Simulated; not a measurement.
**Trilayer P: surface electronic structure**

How far below the vacuum do the levels of trilayer P lie, and where along the normal do they sit?

Method: DFT, PBEsol, plane-wave PAW, default files, scalar-relativistic.

**1. Set-up**

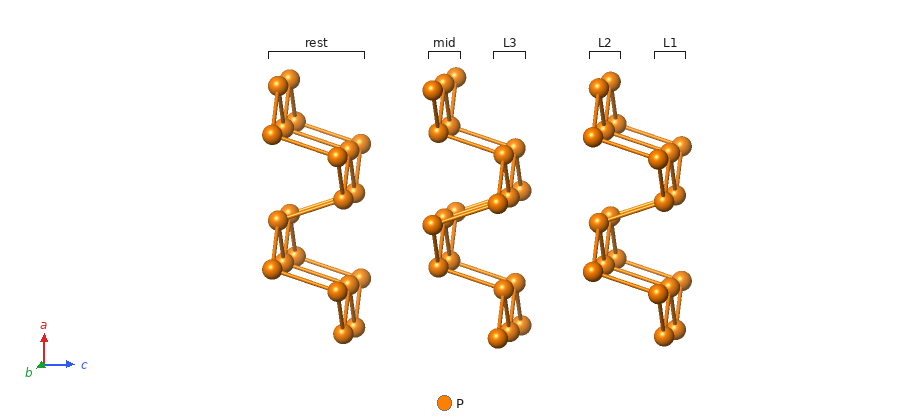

Start, viewed from the side, with the c axis across the page; phosphorus orange. 2×2×1 cells are drawn. Some periodic images of atoms are drawn too.

The cell holds 12 atoms: 12 P. Its edges and angles: a = 4.379 Å, b = 3.316 Å, c = 27.615 Å, α = 90.0°, β = 90.0°, γ = 90.0°. It derives from P. How the cell was made: sheets cut from a layered crystal; 3 sheets. Regions: L1, 2 atoms (2 P); L2, 2 atoms (2 P); L3, 2 atoms (2 P); mid, 2 atoms (2 P); rest, 4 atoms (4 P). Vacuum lies along c.

**2. Relaxing the atoms**

The cut or typed positions aren't at rest, and spectra shift with geometry, so the relaxation comes first. A dispersion term is on, which sets the spacing of the sheets.

input.yaml reads:

```yaml
crystal:
  lattice:
    - [4.3793, 0.0, 0.0]
    - [0.0, 3.3164, 0.0]
    - [0.0, 0.0, 27.61476816]
  atoms:
    - { symbol: P, position: [0.41932, 0.0, 0.728406194] }
    - { symbol: P, position: [0.08068, 0.5, 0.728406194] }
    - { symbol: P, position: [0.91932, 0.5, 0.651245735] }
    - { symbol: P, position: [0.58068, 0.0, 0.651245735] }
    - { symbol: P, position: [0.41932, 0.5, 0.538580229] }
    - { symbol: P, position: [0.08068, 0.0, 0.538580229] }
    - { symbol: P, position: [0.91932, 0.0, 0.461419771] }
    - { symbol: P, position: [0.58068, 0.5, 0.461419771] }
    - { symbol: P, position: [0.41932, 0.0, 0.348754265] }
    - { symbol: P, position: [0.08068, 0.5, 0.348754265] }
    - { symbol: P, position: [0.91932, 0.5, 0.271593806] }
    - { symbol: P, position: [0.58068, 0.0, 0.271593806] }
kpoints:
  mp_grid: { grid: [6, 6, 1] }
scf:
  occupations: { method: fermi_dirac, width: 0.02 }
  n_extra_bands: 11
hamiltonian:
  xc: pbesol
  pseudopotentials: { kind: paw }
  dispersion: d3bj
output:
  forces: true
  write_potential: true
  volumetric_format: []
relax:
  f_tol: 0.03
  max_steps: 45
```

Launch:

```sh
dft run input.yaml --threads 4 --pin off --max-ram 10240MiB --backend cpu --events-out ev --progress --plain --runs-dir out
```

Numbers of over 12 decimals in the logs are rounded to 6 here.

Log:

```text
scf.n_extra_bands = 11 over 30 filled bands (N_el = 60.0): the run solves 41 bands
Engine: dft, x86_64-unknown-linux-gnu
Pseudopotentials: kind: paw
Pseudopotential: P, paw, valence charge 5, recommended cutoff 420 eV (normal), P.paw
Functional definition: PBEsol
  exchange = pbesol_x
  correlation = pbesol_c
Crystal: 12 atoms, lattice volume = 401.063 Å³
Basis set: ecut = 420 eV, 7893 PW (Γ), exchange–correlation on 60×48×384 points (8 copies of the dense FFT grid, shifted against one another)
Bands: 41, of which v1, the nominal top of the filled ones, is band 30 counted from 1 (29 counted from 0)
Symmetry: 8 space group operations
Space group: Pmna (ITA 53), of the structure as read, at distance tolerance 7.4e-5 Å
k-points: 16 of 36
Non-local potential: P, projectors of the file, l = 0: 2, l = 1: 2, l = 2: 2
PAW form: soft (Blöchl's): semilocal exchange-correlation on the pseudo side does not see the compensation charge
PAW frozen core: P, regenerated for the run's functional, and the local potential with it (the file was generated under x = pbe(κ = 0.804, μ = 0.219515), c = pbe(β = 0.066725))
PAW one-centre angular grid: P, 110 points (default); XC on 64 Gauss nodes
Initial density: superposition of atomic densities (neutral atoms: chi_scale 0, normalization atom), corrected by the library's trained network
Initial wavefunctions: pseudopotential atomic-orbital guess
Functional: x = pbesol(κ = 0.804, μ = 0.123457), c = pbesol(β = 0.046)
SCF iter   1: F=—  HF=-8883.200231 eV  |F-HF|=—  |Δ(HF+E_count)|=         —  Δρ=2.92e-3  dr2=1.74e-1  ethr=1.77e-3  ⟨swp⟩=10.8  Hψ=4196  notcnv=0  defer=1
preconditioner: auto → LDOS  [insulator: Δε(μ)=0.082 eV  Ē_g=8.769 eV  σ=0.020 eV  W_gap=0.77  n_scr=52 (ndim 8)  ℏωp=14.4 eV  f_vac=0.404  D(μ)=0.66/eV (n_scr^D=4)  ε∞_Penn≈3.7  β→1.0]
SCF iter   2: F=—  HF=-8883.218909 eV  |F-HF|=—  |Δ(HF+E_count)|=   1.87e-2  Δρ=2.73e-3  dr2=3.29e-1  ethr=2.90e-4  ⟨swp⟩=4.6  Hψ=1488  notcnv=0  defer=70
SCF iter   3: F=—  HF=-8883.182645 eV  |F-HF|=—  |Δ(HF+E_count)|=   3.63e-2  Δρ=4.98e-4  dr2=1.04e-2  ethr=2.90e-4  ⟨swp⟩=3.3  Hψ=995  notcnv=0  defer=70
SCF iter   4: F=—  HF=-8883.181862 eV  |F-HF|=—  |Δ(HF+E_count)|=   7.83e-4  Δρ=1.31e-4  dr2=3.37e-4  ethr=1.74e-5  ⟨swp⟩=3.1  Hψ=1027  notcnv=0  defer=71
SCF iter   5: F=—  HF=-8883.181823 eV  |F-HF|=—  |Δ(HF+E_count)|=   3.89e-5  Δρ=4.59e-5  dr2=2.63e-5  ethr=5.61e-7  ⟨swp⟩=2.1  Hψ=998  notcnv=0  defer=71
SCF iter   6: F=-8883.181820 eV  HF=-8883.181822 eV  |F-HF|=1.49e-6  |Δ(HF+E_count)|=   1.68e-6  Δρ=1.29e-5  dr2=2.06e-6  ethr=3.75e-8  ⟨swp⟩=13.1  Hψ=6717  notcnv=0
SCF 1 converged in 6 iterations: F = -8883.181820 eV  dr2 = 2.06e-6
  greatest PAW one-centre occupation: 0.807 electrons in one spin orbital (limit 2), on the P atom at site 7 (counted from 0), in its partial waves of l = 0
relax step   1: F+E_penalty+E_count = -8883.18182025 eV  Δ(F+E_penalty+E_count) = +0.000e0 eV  max|allowed force component| = 8.723e-2 eV/Å  Δτ_max = 0.0000 Å  (6 SCF iters, dr2 threshold 2.25e-5 eV, accepted)
Initial density: handed on by an earlier stage of this run
Initial wavefunctions: those handed on with the density
iter 1 solved again at ethr=4.58e-4 eV; its pass at ethr=3.10e-3 eV (dr2=2.75e-1 eV) is discarded
SCF iter   1: F=—  HF=-8883.323665 eV  |F-HF|=—  |Δ(HF+E_count)|=         —  Δρ=1.07e-2  dr2=2.75e-1  ethr=4.58e-4  ⟨swp⟩=1.4  Hψ=3708  notcnv=0  defer=37
preconditioner: auto → LDOS  [insulator: Δε(μ)=0.315 eV  Ē_g=8.800 eV  σ=0.020 eV  W_gap=0.52  n_scr=52 (ndim 8)  ℏωp=14.4 eV  f_vac=0.418  D(μ)=1.50/eV (n_scr^D=6)  ε∞_Penn≈3.7  β→1.0]
SCF iter   2: F=—  HF=-8883.303354 eV  |F-HF|=—  |Δ(HF+E_count)|=   2.03e-2  Δρ=2.54e-3  dr2=1.83e-1  ethr=4.58e-4  ⟨swp⟩=3.2  Hψ=1177  notcnv=0  defer=37
SCF iter   3: F=—  HF=-8883.291024 eV  |F-HF|=—  |Δ(HF+E_count)|=   1.23e-2  Δρ=1.68e-3  dr2=9.75e-2  ethr=3.05e-4  ⟨swp⟩=4.0  Hψ=1098  notcnv=0  defer=50
SCF iter   4: F=—  HF=-8883.281156 eV  |F-HF|=—  |Δ(HF+E_count)|=   9.87e-3  Δρ=6.28e-4  dr2=1.26e-2  ethr=1.62e-4  ⟨swp⟩=2.4  Hψ=789  notcnv=0  defer=69
SCF iter   5: F=—  HF=-8883.279580 eV  |F-HF|=—  |Δ(HF+E_count)|=   1.58e-3  Δρ=1.81e-4  dr2=1.01e-3  ethr=2.10e-5  ⟨swp⟩=2.9  Hψ=917  notcnv=0  defer=71
SCF iter   6: F=—  HF=-8883.279425 eV  |F-HF|=—  |Δ(HF+E_count)|=   1.54e-4  Δρ=3.78e-5  dr2=5.50e-5  ethr=1.69e-6  ⟨swp⟩=2.1  Hψ=964  notcnv=0  defer=71
SCF iter   7: F=—  HF=-8883.279489 eV  |F-HF|=—  |Δ(HF+E_count)|=   6.39e-5  Δρ=1.08e-5  dr2=2.65e-6  ethr=9.17e-8  ⟨swp⟩=2.2  Hψ=1015  notcnv=0  defer=74
SCF iter   8: F=—  HF=-8883.279489 eV  |F-HF|=—  |Δ(HF+E_count)|=   5.54e-8  Δρ=3.69e-6  dr2=1.23e-7  ethr=4.42e-9  ⟨swp⟩=2.4  Hψ=970  notcnv=0  defer=74
SCF iter   9: F=-8883.279489 eV  HF=-8883.279489 eV  |F-HF|=6.26e-9  |Δ(HF+E_count)|=   3.03e-8  Δρ=1.16e-6  dr2=1.13e-8  ethr=1.67e-10  ⟨swp⟩=10.9  Hψ=4930  notcnv=0
SCF 2 converged in 9 iterations: F = -8883.279489 eV  dr2 = 1.13e-8
  greatest PAW one-centre occupation: 0.808 electrons in one spin orbital (limit 2), on the P atom at site 7 (counted from 0), in its partial waves of l = 0
relax step   2: F+E_penalty+E_count = -8883.27948907 eV  Δ(F+E_penalty+E_count) = -9.767e-2 eV  max|allowed force component| = 7.670e-2 eV/Å  Δτ_max = 0.1950 Å  (9 SCF iters, accepted)
iter 1 solved again at ethr=4.10e-4 eV; its pass at ethr=3.10e-3 eV (dr2=2.46e-1 eV) is discarded
SCF iter   1: F=—  HF=-8883.336113 eV  |F-HF|=—  |Δ(HF+E_count)|=         —  Δρ=1.06e-2  dr2=2.46e-1  ethr=4.10e-4  ⟨swp⟩=1.5  Hψ=3729  notcnv=0  defer=45
preconditioner: auto → LDOS  [insulator: Δε(μ)=0.106 eV  Ē_g=8.819 eV  σ=0.020 eV  W_gap=0.51  n_scr=52 (ndim 8)  ℏωp=14.4 eV  f_vac=0.432  D(μ)=1.53/eV (n_scr^D=6)  ε∞_Penn≈3.7  β→1.0]
SCF iter   2: F=—  HF=-8883.310348 eV  |F-HF|=—  |Δ(HF+E_count)|=   2.58e-2  Δρ=2.20e-3  dr2=1.10e-1  ethr=4.10e-4  ⟨swp⟩=3.1  Hψ=1135  notcnv=0  defer=45
SCF iter   3: F=—  HF=-8883.307927 eV  |F-HF|=—  |Δ(HF+E_count)|=   2.42e-3  Δρ=1.67e-3  dr2=1.12e-1  ethr=1.84e-4  ⟨swp⟩=4.1  Hψ=1149  notcnv=0  defer=77
SCF iter   4: F=—  HF=-8883.296480 eV  |F-HF|=—  |Δ(HF+E_count)|=   1.14e-2  Δρ=6.55e-4  dr2=1.44e-2  ethr=1.84e-4  ⟨swp⟩=2.1  Hψ=715  notcnv=0  defer=77
SCF iter   5: F=—  HF=-8883.294642 eV  |F-HF|=—  |Δ(HF+E_count)|=   1.84e-3  Δρ=1.75e-4  dr2=1.04e-3  ethr=2.40e-5  ⟨swp⟩=2.9  Hψ=883  notcnv=0  defer=78
SCF iter   6: F=—  HF=-8883.294498 eV  |F-HF|=—  |Δ(HF+E_count)|=   1.44e-4  Δρ=3.48e-5  dr2=3.93e-5  ethr=1.74e-6  ⟨swp⟩=2.1  Hψ=989  notcnv=0  defer=78
SCF iter   7: F=—  HF=-8883.294562 eV  |F-HF|=—  |Δ(HF+E_count)|=   6.45e-5  Δρ=1.21e-5  dr2=2.56e-6  ethr=6.56e-8  ⟨swp⟩=2.2  Hψ=1062  notcnv=0  defer=81
SCF iter   8: F=—  HF=-8883.294562 eV  |F-HF|=—  |Δ(HF+E_count)|=   1.19e-8  Δρ=3.39e-6  dr2=2.04e-7  ethr=4.27e-9  ⟨swp⟩=2.0  Hψ=902  notcnv=0  defer=81
SCF iter   9: F=-8883.294562 eV  HF=-8883.294562 eV  |F-HF|=2.21e-8  |Δ(HF+E_count)|=   2.97e-8  Δρ=1.11e-6  dr2=2.71e-8  ethr=1.67e-10  ⟨swp⟩=11.0  Hψ=4837  notcnv=0
SCF 3 converged in 9 iterations: F = -8883.294562 eV  dr2 = 2.71e-8
  greatest PAW one-centre occupation: 0.809 electrons in one spin orbital (limit 2), on the P atom at site 7 (counted from 0), in its partial waves of l = 0
relax step   3: F+E_penalty+E_count = -8883.29456230 eV  Δ(F+E_penalty+E_count) = -1.507e-2 eV  max|allowed force component| = 9.532e-2 eV/Å  Δτ_max = 0.1948 Å  (9 SCF iters, accepted)
SCF iter   1: F=—  HF=-8883.307821 eV  |F-HF|=—  |Δ(HF+E_count)|=         —  Δρ=3.29e-3  dr2=2.32e-2  ethr=3.76e-4  ⟨swp⟩=5.8  Hψ=2175  notcnv=0  defer=75
preconditioner: auto → LDOS  [insulator: Δε(μ)=0.181 eV  Ē_g=8.821 eV  σ=0.020 eV  W_gap=0.51  n_scr=52 (ndim 8)  ℏωp=14.4 eV  f_vac=0.425  D(μ)=1.45/eV (n_scr^D=6)  ε∞_Penn≈3.7  β→1.0]
SCF iter   2: F=—  HF=-8883.305071 eV  |F-HF|=—  |Δ(HF+E_count)|=   2.75e-3  Δρ=6.98e-4  dr2=1.11e-2  ethr=3.86e-5  ⟨swp⟩=3.3  Hψ=1436  notcnv=0  defer=77
SCF iter   3: F=—  HF=-8883.304974 eV  |F-HF|=—  |Δ(HF+E_count)|=   9.73e-5  Δρ=5.81e-4  dr2=1.29e-2  ethr=1.86e-5  ⟨swp⟩=3.5  Hψ=1173  notcnv=0  defer=77
SCF iter   4: F=—  HF=-8883.303537 eV  |F-HF|=—  |Δ(HF+E_count)|=   1.44e-3  Δρ=2.14e-4  dr2=1.45e-3  ethr=1.86e-5  ⟨swp⟩=2.2  Hψ=703  notcnv=0  defer=77
SCF iter   5: F=—  HF=-8883.303417 eV  |F-HF|=—  |Δ(HF+E_count)|=   1.20e-4  Δρ=4.17e-5  dr2=6.13e-5  ethr=2.41e-6  ⟨swp⟩=2.1  Hψ=840  notcnv=0  defer=77
SCF iter   6: F=-8883.303407 eV  HF=-8883.303409 eV  |F-HF|=1.97e-6  |Δ(HF+E_count)|=   8.13e-6  Δρ=8.30e-6  dr2=2.22e-6  ethr=1.17e-8  ⟨swp⟩=11.6  Hψ=6330  notcnv=0
SCF 4 converged in 6 iterations: F = -8883.303407 eV  dr2 = 2.22e-6
relax step   4: F+E_penalty+E_count = -8883.30340725 eV  Δ(F+E_penalty+E_count) = -8.845e-3 eV  max|allowed force component| = 1.165e-2 eV/Å  Δτ_max = 0.0595 Å  (6 SCF iters, dr2 threshold 7.02e-6 eV, accepted)
iter 1 solved again at ethr=3.72e-9 eV; its pass at ethr=3.10e-3 eV (dr2=2.23e-6 eV) is discarded
SCF iter   1: F=—  HF=-8883.303413 eV  |F-HF|=—  |Δ(HF+E_count)|=         —  Δρ=8.32e-6  dr2=2.23e-6  ethr=3.72e-9  ⟨swp⟩=1.0  Hψ=1696  notcnv=0  defer=77
preconditioner: auto → LDOS  [insulator: Δε(μ)=0.178 eV  Ē_g=8.821 eV  σ=0.020 eV  W_gap=0.51  n_scr=52 (ndim 8)  ℏωp=14.4 eV  f_vac=0.426  D(μ)=1.46/eV (n_scr^D=6)  ε∞_Penn≈3.7  β→1.0]
SCF iter   2: F=—  HF=-8883.303410 eV  |F-HF|=—  |Δ(HF+E_count)|=   2.86e-6  Δρ=1.52e-5  dr2=8.95e-6  ethr=3.71e-9  ⟨swp⟩=2.7  Hψ=996  notcnv=0  defer=77
SCF iter   3: F=-8883.303409 eV  HF=-8883.303409 eV  |F-HF|=7.20e-8  |Δ(HF+E_count)|=   1.18e-6  Δρ=1.67e-6  dr2=7.75e-8  ethr=1.67e-10  ⟨swp⟩=10.7  Hψ=5526  notcnv=0
SCF 5 converged in 3 iterations: F = -8883.303409 eV  dr2 = 7.75e-8
relax step   5: F+E_penalty+E_count = -8883.30340892 eV  Δ(F+E_penalty+E_count) = -1.673e-6 eV  max|allowed force component| = 1.164e-2 eV/Å  Δτ_max = 0.0000 Å  (3 SCF iters, accepted)
NSCF: frozen V_eff on 16 k-points
the band table was solved once a step of the walk had ended and its energy, with any forces and stress, was formed, with the checks that follow a solve (4427 applications of the Hamiltonian). They found nothing against the state; the energy, forces and stress were not computed again (output.eigenvalues in the input reference)
SCF converged after 3 iterations
Free energy (F): -8883.303409 eV
Harris-Foulkes:  -8883.303409 eV  (|F-HF|=7.20e-8)
Internal energy: -8883.301715 eV  (E = F + TS)
E sigma→0 (E₀):  -8883.302562 eV
Entropy (-TS):   -0.001694 eV (-0.141 meV/atom)
Fermi energy:    2.319550 eV
--- Per-component energies (eV) ---
  E_band       = -265.095650
  E_kinetic    = 841.174110
  E_local      = -24020.540286  (includes V_loc(G=0)·N_el)
  E_nonlocal   = 408.984880
  E_hartree    = 11661.660460
  E_xc         = -730.519922
  E_vxc        = -726.368698  (∫ρ·V_xc dr)
  E_paw        = -6649.340157  (= ΣΔE_a)
  E_vpaw       = -91.699137  (= ΣTr[D̂ρ^β])
  E_aug_tail   = 0.000037  (compensation charges beyond the density's cutoff)
  E_ewald      = 9607.915208
  E_disp       = -3.189197  (pairwise vdW)
  E_core_change = 0.553153  (= ΣΔE_core)
  E_smearing   = -0.001694  (= −TS)
  E_closure    = -0.000000  (closes the sum)
  Σ components = -8883.303409   (vs F -8883.303409, Δ=0.00e0)
--- Forces (eV/Å), atoms counted from 1 ---
  atom   1  P      0.00067286    -0.00000000    -0.00043026
  atom   2  P     -0.00067286     0.00000000    -0.00043026
  atom   3  P      0.00249323     0.00000000     0.00733793
  atom   4  P     -0.00249323     0.00000000     0.00733793
  atom   5  P      0.01164445     0.00000000    -0.00512299
  atom   6  P     -0.01164445     0.00000000    -0.00512299
  atom   7  P      0.01164445     0.00000000     0.00512299
  atom   8  P     -0.01164445     0.00000000     0.00512299
  atom   9  P      0.00249323     0.00000000    -0.00733793
  atom  10  P     -0.00249323     0.00000000    -0.00733793
  atom  11  P      0.00067286    -0.00000000     0.00043026
  atom  12  P     -0.00067286     0.00000000     0.00043026
  max |Σ_I F_I| component: 2.78e-17 eV/Å
--- Band table (eV; the first three rows and the last of 16) ---
  k-point 0: bands = [... 26 lower, 0.4855, 0.9516, 1.8622, 2.6224, 2.6822, 2.9064, 3.1372, 3.2876, ... 7 higher]
  k-point 1: bands = [... 26 lower, 0.6551, 1.1219, 1.7498, 2.1425, 2.9147, 3.1821, 3.3203, 3.8173, ... 7 higher]
  k-point 2: bands = [... 26 lower, 0.3805, 0.5608, 0.7200, 0.7787, 2.3206, 2.4066, 2.8600, 3.6172, ... 7 higher]
  k-point 15: bands = [... 26 lower, 0.2375, 0.2375, 0.5131, 0.5131, 4.1016, 4.1016, 4.4196, 4.4196, ... 7 higher]
--- Relaxed structure (5 steps of the walk, 5 accepted, 0 SCFs on fresh bases) ---
  F+E_penalty+E_count = -8883.30340892 eV   max|allowed force component| = 1.164e-2 eV/Å
  atoms:
    - { symbol: P, position: [0.418949, 0, 0.716386] }
    - { symbol: P, position: [0.081051, 0.5, 0.716386] }
    - { symbol: P, position: [0.920187, 0.5, 0.639356] }
    - { symbol: P, position: [0.579813, 0, 0.639356] }
    - { symbol: P, position: [0.420316, 0.5, 0.538552] }
    - { symbol: P, position: [0.079684, 0, 0.538552] }
    - { symbol: P, position: [0.920316, 0, 0.461448] }
    - { symbol: P, position: [0.579684, 0.5, 0.461448] }
    - { symbol: P, position: [0.420187, 0, 0.360644] }
    - { symbol: P, position: [0.079813, 0.5, 0.360644] }
    - { symbol: P, position: [0.918949, 0.5, 0.283614] }
    - { symbol: P, position: [0.581051, 0, 0.283614] }
```

It took 25 s on 4 threads of Intel Xeon Platinum 8488C (Sapphire Rapids), shared host; peak memory 0.93 GiB; 85 s of CPU time.

Step by step:

```
step  energy less that of the first step (eV)  largest force component (eV/Å)
   1                                   0.0000                          0.0872
   2                                  -0.0977                          0.0767
   3                                  -0.1127                          0.0953
   4                                  -0.1216                          0.0117
   5                                  -0.1216                          0.0116
```

Forces are held to the 8 operations that the run works with; a distortion that breaks them can't arise in this run.

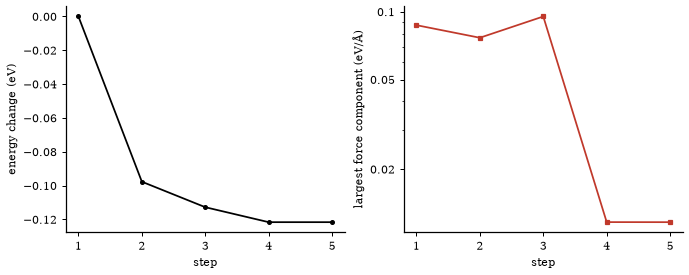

Energy and largest force along the relaxation.

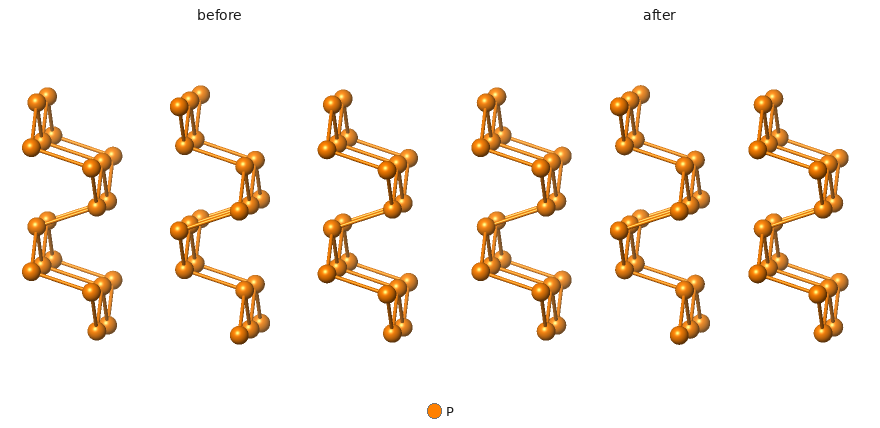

The structure before and after the relaxation, drawn at the same scale.

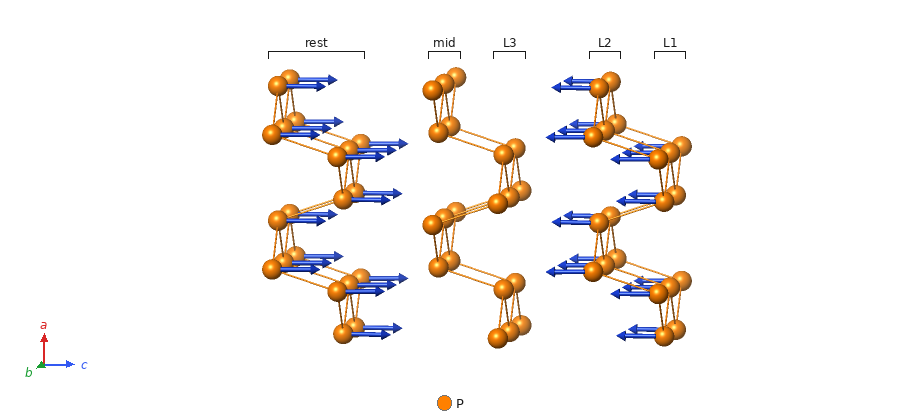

Displacements in the relaxation, exaggerated; the longest in the cell stands for 0.33 Å. 2×2×1 cells are drawn. Some periodic images of atoms are drawn too.

The atoms that moved most (Å):

| atom | dx | dy | dz | length |
| --- | --- | --- | --- | --- |
| P11 | -0.002 | 0.000 | 0.332 | 0.332 |
| P12 | 0.002 | 0.000 | 0.332 | 0.332 |
| P1 | -0.002 | 0.000 | -0.332 | 0.332 |
| P2 | 0.002 | 0.000 | -0.332 | 0.332 |
| P4 | -0.004 | 0.000 | -0.328 | 0.328 |
| P3 | 0.004 | 0.000 | -0.328 | 0.328 |
| P9 | 0.004 | 0.000 | 0.328 | 0.328 |
| P10 | -0.004 | 0.000 | 0.328 | 0.328 |

Numbers from this step:

| Item | Value |
| --- | --- |
| free energy | -8883.3034 eV |
| energy at zero smearing | -8883.3026 eV |
| smearing term TS | 0.001694 eV |
| Fermi energy | 2.320 eV |
| symmetry operations | 8 |
| work function, upper face | 4.571 eV |
| work function, lower face | 4.571 eV |

The relaxation ends 10 meV an atom lower, with a largest force component of 0.012 eV/Å.

[end of part 1 of 3]

[Logs are printed without paths, hosts, clocks, repeated set-up lines and the standing remarks that a program may print on its own settings, such as how far it seeks lower states.]

[Hosts, paths, dates, database ids (printed as entryN), source tags and the programs' standing remarks are cut or masked in the printed files.]

[Maps of the electrostatic potential energy from the program leave out the sawtooth potential of an applied field or a dipole correction, so their vacuum need not be flat; work functions include it.]
